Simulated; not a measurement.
# Geometry relaxation, with input and output: Ga6P6H (charge −1) (part 1 of 3)

Ga6P6H (defect cell, 13 atoms in the cell, total charge −1), computed with DFT PBE, scalar-relativistic, plane waves, PAW, no spin polarisation.

The structure derives from a Materials Project entry. It belongs to a series of runs on one base structure; here: H interstitial, charge -1, atoms relaxed.

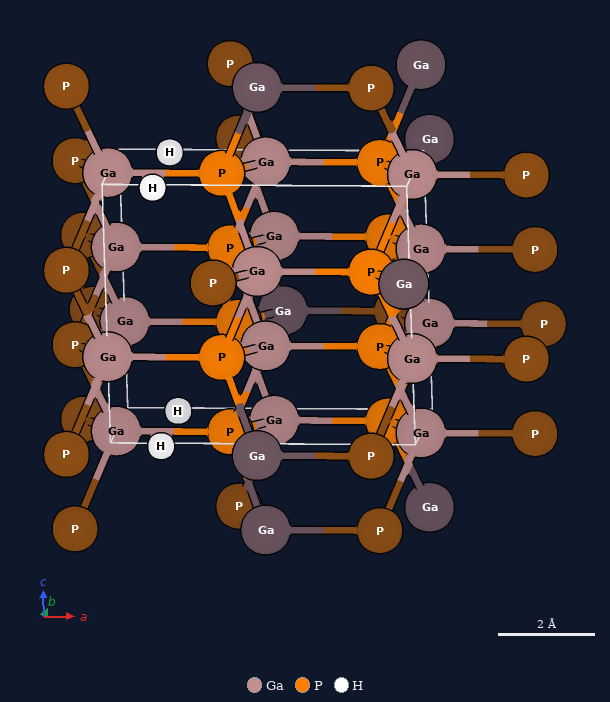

*The structure as given in the input (ball-and-stick view of the cell of the calculation, seen at an oblique angle; neighbours outside the cell are drawn fainter). An atom can appear more than once, as a periodic image.*

### The input
```yaml
crystal:
  lattice:
    - [0.0, 0.0, 6.3938254072]
    - [-5.8216462008, -3.3611290012, 0.0]
    - [5.8216462008, -3.3611290012, 0.0]
  atoms:
    - { symbol: Ga, position: [0.4999503395, 0.3333333333, 0.3333333333] }
    - { symbol: Ga, position: [0.4999503395, 1.0, 0.6666666667] }
    - { symbol: Ga, position: [0.4999503395, 0.6666666667, 0.0] }
    - { symbol: Ga, position: [0.9999503395, 0.3333333333, 0.0] }
    - { symbol: Ga, position: [0.9999503395, 0.0, 0.3333333333] }
    - { symbol: Ga, position: [0.9999503395, 0.6666666667, 0.6666666667] }
    - { symbol: P, position: [0.8740496605, 0.3333333333, 0.3333333333] }
    - { symbol: P, position: [0.8740496605, 1.0, 0.6666666667] }
    - { symbol: P, position: [0.8740496605, 0.6666666667, 0.0] }
    - { symbol: P, position: [0.3740496605, 0.3333333333, 0.0] }
    - { symbol: P, position: [0.3740496605, 0.0, 0.3333333333] }
    - { symbol: P, position: [0.3740496605, 0.6666666667, 0.6666666667] }
    - { symbol: H, position: [0.1665495422, -0.0137723116, -0.0097227551] }
total_charge: -1
basis:
  ecutwfc: 420
  xc_grid: 2
kpoints:
  mp_grid: { grid: [2, 3, 3], shift: [0.5, 0.0, 0.0] }
hamiltonian:
  xc: pbe
scf:
  occupations: { method: gaussian, width: 0.02 }
output:
  forces: true
  stress: false
  eigenvalues: true
  write_density: true
  write_potential: true
  elf: true
  volumetric_format: npy
relax:
  adjacent_minimum: "off"
  f_tol: 0.02
  max_steps: 60
```

Run on 4 threads of Arm Neoverse V1, 24 GiB of memory available, shared host.

Run as:
```bash
dft run input.yaml --threads 4 --pin off --max-ram 10240MiB --backend cpu --events-out ev --progress --plain --runs-dir out
```

### Log
```
Engine: dft, aarch64-unknown-linux-gnu
Pseudopotentials: kind: paw
Pseudopotential: Ga, paw, valence charge 13, recommended cutoff 420 eV (normal), Ga.paw
Pseudopotential: P, paw, valence charge 5, recommended cutoff 420 eV (normal), P.paw
Pseudopotential: H, paw, valence charge 1, recommended cutoff 420 eV (normal), H.paw
Functional definition: PBE
  parameter kappa = 0.804
  parameter beta = 0.06672455060314922
  exchange = pbe_x(kappa = kappa, mu = beta*pi^2/3)
  correlation = pbe_c(beta = beta)
Crystal: 13 atoms, lattice volume = 250.220 Å³
Basis set: ecut = 420 eV, 4929 PW (Γ), exchange–correlation on 90×90×90 points (8 copies of the dense FFT grid, shifted against one another)
Bands: 68, of which v1, the nominal top of the filled ones, is band 55 counted from 1 (54 counted from 0)
Symmetry: 1 space group operations
Space group: P1 (ITA 1), of the structure as read, at distance tolerance 6.3e-5 Å
k-points: 9 of 18 (time reversal used)
Non-local potential: Ga, projectors of the file, l = 0: 2, l = 1: 2, l = 2: 3, l = 3: 1
Non-local potential: P, projectors of the file, l = 0: 2, l = 1: 2, l = 2: 2
Non-local potential: H, projectors of the file, l = 0: 2, l = 1: 1
PAW form: soft (Blöchl's): semilocal exchange-correlation on the pseudo side does not see the compensation charge
PAW one-centre angular grid: Ga, 590 points (default); XC on 64 Gauss nodes
PAW one-centre angular grid: P, 110 points (default); XC on 64 Gauss nodes
PAW one-centre angular grid: H, 110 points (default); XC on 64 Gauss nodes
Initial density: superposition of atomic densities (neutral atoms scaled as one to the charged cell's electrons: chi_scale 0, normalization atom), corrected by the library's trained network
Initial wavefunctions: pseudopotential atomic-orbital guess
Functional: x = pbe(κ = 0.804, μ = 0.2195149727645171), c = pbe(β = 0.06672455060314922)
SCF iter   1: F=—  HF=-27244.613211 eV  |F-HF|=—  |Δ(HF+E_count)|=         —  Δρ=3.44e-2  dr2=2.38e0  ethr=1.77e-3  ⟨swp⟩=7.2  Hψ=2563  notcnv=0  defer=2
preconditioner: auto → Resta (q_TF=auto, 2.379 Å⁻¹)  ε∞=4.7  [insulator: Δε(μ)=1.330 eV  Ē_g=12.859 eV  σ=0.020 eV  W_gap=1.00  n_scr=70 (ndim 8)  ℏωp=24.6 eV  f_vac=0.022  D(μ)=0.00/eV (n_scr^D=0)  ε∞_Penn≈4.7]
SCF iter   2: F=—  HF=-27243.777139 eV  |F-HF|=—  |Δ(HF+E_count)|=   8.36e-1  Δρ=7.87e-3  dr2=2.08e-1  ethr=1.77e-3  ⟨swp⟩=2.2  Hψ=1259  notcnv=0  defer=66
SCF iter   3: F=—  HF=-27243.639066 eV  |F-HF|=—  |Δ(HF+E_count)|=   1.38e-1  Δρ=5.25e-3  dr2=7.61e-2  ethr=1.89e-4  ⟨swp⟩=3.0  Hψ=1125  notcnv=0  defer=66
SCF iter   4: F=—  HF=-27243.619297 eV  |F-HF|=—  |Δ(HF+E_count)|=   1.98e-2  Δρ=1.56e-3  dr2=5.22e-3  ethr=6.92e-5  ⟨swp⟩=3.1  Hψ=1178  notcnv=0  defer=63
SCF iter   5: F=—  HF=-27243.624366 eV  |F-HF|=—  |Δ(HF+E_count)|=   5.07e-3  Δρ=4.05e-4  dr2=3.19e-4  ethr=4.75e-6  ⟨swp⟩=2.0  Hψ=1212  notcnv=0  defer=63
SCF iter   6: F=—  HF=-27243.624486 eV  |F-HF|=—  |Δ(HF+E_count)|=   1.20e-4  Δρ=1.30e-4  dr2=3.66e-5  ethr=2.90e-7  ⟨swp⟩=2.0  Hψ=1044  notcnv=0  defer=63
SCF iter   7: F=—  HF=-27243.624497 eV  |F-HF|=—  |Δ(HF+E_count)|=   1.06e-5  Δρ=7.20e-5  dr2=1.25e-5  ethr=9.09e-9  ⟨swp⟩=20.4  Hψ=6842  notcnv=0
SCF iter   8: F=-27243.624503 eV  HF=-27243.624500 eV  |F-HF|=2.44e-6  |Δ(HF+E_count)|=   3.56e-6  Δρ=2.54e-5  dr2=2.97e-6  ethr=9.09e-9  ⟨swp⟩=13.1  Hψ=5541  notcnv=0
SCF 1 converged in 8 iterations: F = -27243.624503 eV  dr2 = 2.97e-6
  greatest PAW one-centre occupation: 0.995 electrons in one spin orbital (limit 2), on the Ga atom at site 5 (counted from 0), in its partial waves of l = 2
relax step   1: F+E_penalty+E_count = -27243.62450264 eV  Δ(F+E_penalty+E_count) = +0.000e0 eV  max|allowed force component| = 7.584e-1 eV/Å  Δτ_max = 0.0000 Å  (8 SCF iters, dr2 threshold 1.00e-5 eV, accepted)
Initial density: handed on by an earlier stage of this run
Initial wavefunctions: those handed on with the density
iter 1 solved again at ethr=3.74e-5 eV; its pass at ethr=3.10e-3 eV (dr2=4.12e-2 eV) is discarded
SCF iter   1: F=—  HF=-27243.781400 eV  |F-HF|=—  |Δ(HF+E_count)|=         —  Δρ=4.31e-3  dr2=4.15e-2  ethr=3.74e-5  ⟨swp⟩=2.9  Hψ=2367  notcnv=0  defer=63
preconditioner: auto → Resta (q_TF=auto, 2.379 Å⁻¹)  ε∞=4.2  [insulator: Δε(μ)=0.878 eV  Ē_g=13.800 eV  σ=0.020 eV  W_gap=1.00  n_scr=70 (ndim 8)  ℏωp=24.6 eV  f_vac=0.018  D(μ)=0.00/eV (n_scr^D=0)  ε∞_Penn≈4.2]
SCF iter   2: F=—  HF=-27243.774806 eV  |F-HF|=—  |Δ(HF+E_count)|=   6.59e-3  Δρ=2.43e-3  dr2=1.24e-2  ethr=3.74e-5  ⟨swp⟩=2.0  Hψ=612  notcnv=0  defer=63
SCF iter   3: F=—  HF=-27243.772563 eV  |F-HF|=—  |Δ(HF+E_count)|=   2.24e-3  Δρ=2.63e-4  dr2=1.41e-4  ethr=1.13e-5  ⟨swp⟩=3.1  Hψ=1077  notcnv=0  defer=63
SCF iter   4: F=—  HF=-27243.772586 eV  |F-HF|=—  |Δ(HF+E_count)|=   2.33e-5  Δρ=1.46e-4  dr2=4.34e-5  ethr=1.28e-7  ⟨swp⟩=2.1  Hψ=1045  notcnv=0  defer=63
SCF iter   5: F=-27243.772561 eV  HF=-27243.772560 eV  |F-HF|=4.64e-7  |Δ(HF+E_count)|=   2.60e-5  Δρ=4.15e-5  dr2=5.39e-6  ethr=3.27e-8  ⟨swp⟩=19.3  Hψ=6415  notcnv=0
SCF 2 converged in 5 iterations: F = -27243.772561 eV  dr2 = 5.39e-6
relax step   2: F+E_penalty+E_count = -27243.77256069 eV  Δ(F+E_penalty+E_count) = -1.481e-1 eV  max|allowed force component| = 5.025e-1 eV/Å  Δτ_max = 0.0963 Å  (5 SCF iters, dr2 threshold 3.60e-5 eV, accepted)
SCF iter   1: F=—  HF=-27243.949401 eV  |F-HF|=—  |Δ(HF+E_count)|=         —  Δρ=6.32e-3  dr2=1.02e-1  ethr=7.95e-4  ⟨swp⟩=5.2  Hψ=1602  notcnv=0  defer=37
preconditioner: auto → Resta (q_TF=auto, 2.379 Å⁻¹)  ε∞=4.2  [insulator: Δε(μ)=1.107 eV  Ē_g=13.807 eV  σ=0.020 eV  W_gap=1.00  n_scr=70 (ndim 8)  ℏωp=24.6 eV  f_vac=0.019  D(μ)=0.00/eV (n_scr^D=0)  ε∞_Penn≈4.2]
SCF iter   2: F=—  HF=-27243.933296 eV  |F-HF|=—  |Δ(HF+E_count)|=   1.61e-2  Δρ=3.59e-3  dr2=3.23e-2  ethr=9.30e-5  ⟨swp⟩=2.1  Hψ=804  notcnv=0  defer=63
SCF iter   3: F=—  HF=-27243.926637 eV  |F-HF|=—  |Δ(HF+E_count)|=   6.66e-3  Δρ=4.27e-4  dr2=4.65e-4  ethr=2.93e-5  ⟨swp⟩=2.9  Hψ=783  notcnv=0  defer=63
SCF iter   4: F=—  HF=-27243.926645 eV  |F-HF|=—  |Δ(HF+E_count)|=   8.42e-6  Δρ=2.26e-4  dr2=1.20e-4  ethr=4.23e-7  ⟨swp⟩=2.1  Hψ=1053  notcnv=0  defer=63
SCF iter   5: F=—  HF=-27243.926609 eV  |F-HF|=—  |Δ(HF+E_count)|=   3.61e-5  Δρ=8.49e-5  dr2=1.92e-5  ethr=1.09e-7  ⟨swp⟩=2.0  Hψ=1051  notcnv=0  defer=63
SCF iter   6: F=-27243.926622 eV  HF=-27243.926621 eV  |F-HF|=1.35e-6  |Δ(HF+E_count)|=   1.12e-5  Δρ=2.15e-5  dr2=1.67e-6  ethr=1.43e-8  ⟨swp⟩=19.8  Hψ=5994  notcnv=0
SCF 3 converged in 6 iterations: F = -27243.926622 eV  dr2 = 1.67e-6
relax step   3: F+E_penalty+E_count = -27243.92662186 eV  Δ(F+E_penalty+E_count) = -1.541e-1 eV  max|allowed force component| = 1.852e-1 eV/Å  Δτ_max = 0.1951 Å  (6 SCF iters, dr2 threshold 1.58e-5 eV, accepted)
SCF iter   1: F=—  HF=-27243.952145 eV  |F-HF|=—  |Δ(HF+E_count)|=         —  Δρ=6.24e-3  dr2=8.71e-2  ethr=8.46e-4  ⟨swp⟩=5.1  Hψ=1709  notcnv=0  defer=33
preconditioner: auto → Resta (q_TF=auto, 2.379 Å⁻¹)  ε∞=4.2  [insulator: Δε(μ)=1.302 eV  Ē_g=13.805 eV  σ=0.020 eV  W_gap=1.00  n_scr=70 (ndim 8)  ℏωp=24.6 eV  f_vac=0.019  D(μ)=0.00/eV (n_scr^D=0)  ε∞_Penn≈4.2]
SCF iter   2: F=—  HF=-27243.938546 eV  |F-HF|=—  |Δ(HF+E_count)|=   1.36e-2  Δρ=3.50e-3  dr2=2.62e-2  ethr=7.92e-5  ⟨swp⟩=2.0  Hψ=885  notcnv=0  defer=65
SCF iter   3: F=—  HF=-27243.933527 eV  |F-HF|=—  |Δ(HF+E_count)|=   5.02e-3  Δρ=3.73e-4  dr2=5.05e-4  ethr=2.38e-5  ⟨swp⟩=2.8  Hψ=778  notcnv=0  defer=65
SCF iter   4: F=—  HF=-27243.933549 eV  |F-HF|=—  |Δ(HF+E_count)|=   2.16e-5  Δρ=1.58e-4  dr2=5.99e-5  ethr=4.59e-7  ⟨swp⟩=2.8  Hψ=914  notcnv=0  defer=65
SCF iter   5: F=—  HF=-27243.933571 eV  |F-HF|=—  |Δ(HF+E_count)|=   2.23e-5  Δρ=8.64e-5  dr2=1.56e-5  ethr=5.44e-8  ⟨swp⟩=2.0  Hψ=1024  notcnv=0  defer=65
SCF iter   6: F=-27243.933567 eV  HF=-27243.933566 eV  |F-HF|=1.12e-6  |Δ(HF+E_count)|=   5.32e-6  Δρ=1.93e-5  dr2=1.17e-6  ethr=4.24e-9  ⟨swp⟩=19.8  Hψ=6266  notcnv=0
SCF 4 converged in 6 iterations: F = -27243.933567 eV  dr2 = 1.17e-6
relax step   4: F+E_penalty+E_count = -27243.93356717 eV  Δ(F+E_penalty+E_count) = -6.945e-3 eV  max|allowed force component| = 1.929e-1 eV/Å  Δτ_max = 0.1954 Å  (6 SCF iters, dr2 threshold 4.66e-6 eV, accepted)
SCF iter   1: F=—  HF=-27243.982880 eV  |F-HF|=—  |Δ(HF+E_count)|=         —  Δρ=4.36e-3  dr2=3.66e-2  ethr=3.45e-4  ⟨swp⟩=6.0  Hψ=1664  notcnv=0  defer=45
preconditioner: auto → Resta (q_TF=auto, 2.379 Å⁻¹)  ε∞=4.2  [insulator: Δε(μ)=1.326 eV  Ē_g=13.815 eV  σ=0.020 eV  W_gap=1.00  n_scr=70 (ndim 8)  ℏωp=24.6 eV  f_vac=0.019  D(μ)=0.00/eV (n_scr^D=0)  ε∞_Penn≈4.2]
SCF iter   2: F=—  HF=-27243.978106 eV  |F-HF|=—  |Δ(HF+E_count)|=   4.77e-3  Δρ=2.45e-3  dr2=1.11e-2  ethr=3.33e-5  ⟨swp⟩=2.0  Hψ=818  notcnv=0  defer=63
SCF iter   3: F=—  HF=-27243.976399 eV  |F-HF|=—  |Δ(HF+E_count)|=   1.71e-3  Δρ=2.32e-4  dr2=1.40e-4  ethr=1.01e-5  ⟨swp⟩=2.0  Hψ=772  notcnv=0  defer=63
SCF iter   4: F=—  HF=-27243.976375 eV  |F-HF|=—  |Δ(HF+E_count)|=   2.37e-5  Δρ=1.03e-4  dr2=2.21e-5  ethr=1.27e-7  ⟨swp⟩=2.2  Hψ=995  notcnv=0  defer=63
SCF iter   5: F=-27243.976369 eV  HF=-27243.976370 eV  |F-HF|=1.36e-6  |Δ(HF+E_count)|=   4.78e-6  Δρ=4.42e-5  dr2=4.18e-6  ethr=4.59e-9  ⟨swp⟩=19.7  Hψ=6178  notcnv=0
SCF 5 converged in 5 iterations: F = -27243.976369 eV  dr2 = 4.18e-6
relax step   5: F+E_penalty+E_count = -27243.97636909 eV  Δ(F+E_penalty+E_count) = -4.280e-2 eV  max|allowed force component| = 9.508e-2 eV/Å  Δτ_max = 0.1049 Å  (5 SCF iters, dr2 threshold 5.05e-6 eV, accepted)
SCF iter   1: F=—  HF=-27244.033673 eV  |F-HF|=—  |Δ(HF+E_count)|=         —  Δρ=8.42e-3  dr2=1.28e-1  ethr=1.01e-3  ⟨swp⟩=5.2  Hψ=1701  notcnv=0  defer=28
preconditioner: auto → Resta (q_TF=auto, 2.379 Å⁻¹)  ε∞=4.2  [insulator: Δε(μ)=1.388 eV  Ē_g=13.822 eV  σ=0.020 eV  W_gap=1.00  n_scr=70 (ndim 8)  ℏωp=24.6 eV  f_vac=0.018  D(μ)=0.00/eV (n_scr^D=0)  ε∞_Penn≈4.2]
SCF iter   2: F=—  HF=-27244.016345 eV  |F-HF|=—  |Δ(HF+E_count)|=   1.73e-2  Δρ=4.67e-3  dr2=3.86e-2  ethr=1.17e-4  ⟨swp⟩=2.0  Hψ=789  notcnv=0  defer=63
SCF iter   3: F=—  HF=-27244.010327 eV  |F-HF|=—  |Δ(HF+E_count)|=   6.02e-3  Δρ=4.99e-4  dr2=5.93e-4  ethr=3.51e-5  ⟨swp⟩=2.1  Hψ=778  notcnv=0  defer=63
SCF iter   4: F=—  HF=-27244.010228 eV  |F-HF|=—  |Δ(HF+E_count)|=   9.90e-5  Δρ=2.44e-4  dr2=1.22e-4  ethr=5.39e-7  ⟨swp⟩=2.8  Hψ=1060  notcnv=0  defer=63
SCF iter   5: F=—  HF=-27244.010176 eV  |F-HF|=—  |Δ(HF+E_count)|=   5.18e-5  Δρ=7.88e-5  dr2=1.44e-5  ethr=1.11e-7  ⟨swp⟩=2.0  Hψ=1050  notcnv=0  defer=63
SCF iter   6: F=-27244.010186 eV  HF=-27244.010185 eV  |F-HF|=1.37e-6  |Δ(HF+E_count)|=   8.67e-6  Δρ=2.47e-5  dr2=1.58e-6  ethr=2.00e-9  ⟨swp⟩=19.1  Hψ=5949  notcnv=0
SCF 6 converged in 6 iterations: F = -27244.010186 eV  dr2 = 1.58e-6
relax step   6: F+E_penalty+E_count = -27244.01018637 eV  Δ(F+E_penalty+E_count) = -3.382e-2 eV  max|allowed force component| = 3.283e-1 eV/Å  Δτ_max = 0.1984 Å  (6 SCF iters, dr2 threshold 2.20e-6 eV, accepted)
SCF iter   1: F=—  HF=-27244.045832 eV  |F-HF|=—  |Δ(HF+E_count)|=         —  Δρ=7.44e-3  dr2=1.21e-1  ethr=9.01e-4  ⟨swp⟩=5.1  Hψ=1655  notcnv=0  defer=36
preconditioner: auto → Resta (q_TF=auto, 2.379 Å⁻¹)  ε∞=4.2  [insulator: Δε(μ)=1.461 eV  Ē_g=13.810 eV  σ=0.020 eV  W_gap=1.00  n_scr=70 (ndim 8)  ℏωp=24.6 eV  f_vac=0.019  D(μ)=0.00/eV (n_scr^D=0)  ε∞_Penn≈4.2]
SCF iter   2: F=—  HF=-27244.022526 eV  |F-HF|=—  |Δ(HF+E_count)|=   2.33e-2  Δρ=4.05e-3  dr2=3.31e-2  ethr=1.10e-4  ⟨swp⟩=2.1  Hψ=860  notcnv=0  defer=68
SCF iter   3: F=—  HF=-27244.015595 eV  |F-HF|=—  |Δ(HF+E_count)|=   6.93e-3  Δρ=6.17e-4  dr2=6.03e-4  ethr=3.01e-5  ⟨swp⟩=2.2  Hψ=867  notcnv=0  defer=68
SCF iter   4: F=—  HF=-27244.015300 eV  |F-HF|=—  |Δ(HF+E_count)|=   2.95e-4  Δρ=2.87e-4  dr2=1.55e-4  ethr=5.49e-7  ⟨swp⟩=2.0  Hψ=1075  notcnv=0  defer=68
SCF iter   5: F=-27244.015278 eV  HF=-27244.015277 eV  |F-HF|=7.68e-7  |Δ(HF+E_count)|=   2.28e-5  Δρ=8.54e-5  dr2=2.06e-5  ethr=2.38e-8  ⟨swp⟩=19.3  Hψ=6145  notcnv=0
SCF 7 converged in 5 iterations: F = -27244.015278 eV  dr2 = 2.06e-5
  greatest PAW one-centre occupation: 0.995 electrons in one spin orbital (limit 2), on the Ga atom at site 3 (counted from 0), in its partial waves of l = 2
relax step   7: F+E_penalty+E_count = -27244.01527788 eV  Δ(F+E_penalty+E_count) = -5.092e-3 eV  max|allowed force component| = 2.116e-1 eV/Å  Δτ_max = 0.1857 Å  (5 SCF iters, dr2 threshold 2.62e-5 eV, accepted)
```

The PBE relaxation behind this (13 atoms in its input) took 61 s (wall time) on 4 threads of Arm Neoverse V1. The machine was shared with other jobs. The program was a development build.
